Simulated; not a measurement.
## Single-point calculation, with input and output: CH2FSi2 (charge +1)

System: CH2FSi2, charge +1.
Method: RKS PBE-D4/def2-TZVPP.

The geometry comes from this level: PBE0-D4/def2-TZVP.

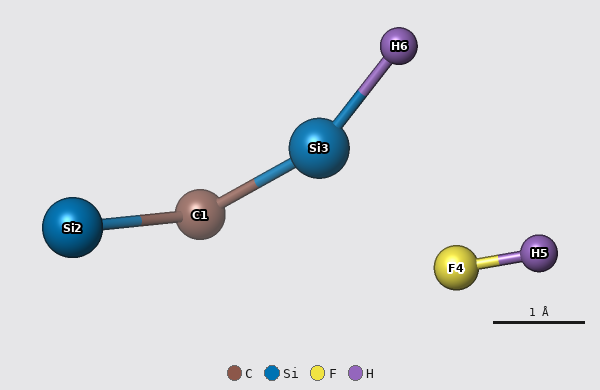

Fig. 1: The input geometry (ball-and-stick view, seen on its broad side; atoms are numbered from 1 in the order of the input).

The input:
```yaml
crystal:
  periodic: [false, false, false]
  atoms:
    - {symbol: C, position_ang: [-0.597014, -1.539697, 0.628671]}
    - {symbol: Si, position_ang: [0.712633, -2.573505, 0.241484]}
    - {symbol: Si, position_ang: [-0.355216, 0.081137, 0.497507]}
    - {symbol: F, position_ang: [-1.510180, 0.850361, -0.965898]}
    - {symbol: H, position_ang: [-1.725914, 1.747565, -1.146729]}
    - {symbol: H, position_ang: [0.034835, 1.425134, 0.953803]}
basis:
  gaussian: {orbitals: def2-TZVPP}
total_charge: 1
hamiltonian: {xc: pbe, dispersion: d4}
```

Machine: 2 threads of Arm Neoverse V2, 23 GiB of memory available, shared host.

Launch command:
```bash
dft run in.yaml --threads 2 --pin off --events-out ev --progress --plain --max-ram 4352MiB
```

What the program printed:
```
Functional definition: PBE
  name "PBE"
  cite "Perdew, Burke & Ernzerhof, Phys. Rev. Lett. 77, 3865 (1996) doi:10.1103/PhysRevLett.77.3865"
  parent pbe
  parameter kappa = 0.804
  parameter beta = 0.06672455060314922
  exchange = pbe_x(kappa = kappa, mu = beta*pi^2/3)
  correlation = pbe_c(beta = beta)
1030 factors; their error is unknown
mean field evaluation 1: about -19488.4575 eV, gradient 1.2e2 eV
mean field evaluation 2: about -19345.6502 eV, gradient 2.1e2 eV
mean field evaluation 4: about -19517.9386 eV, gradient 2.9e1 eV
mean field evaluation 8: about -19520.5324 eV, gradient 1.4e0 eV
mean field evaluation 16: about -19520.5049 eV, gradient 1.4e-4 eV
mean field -19520.50494485 eV, -717.3653252499 hartree, gradient 2.7e-5 eV, S^2 0.000000; 0 other end points of the search recorded, 0 dependent functions left out
reference -19520.50498390 eV, -717.3653266847 hartree; 22, 22 occupied and 152, 152 virtual orbitals, 1030 factors
Total energy: -19520.64166026 eV, -717.3703494485 hartree
```

Results in brief:

- outcome: converged
- total energy: −19520.6417 eV
- mean-field energy: −19520.5050 eV
- dispersion energy: −0.1367 eV
- SCF solution under orbital rotations: stable
- wall time: 2.2 s (CPU time 3.6 s)
- peak memory: 0.18 GiB
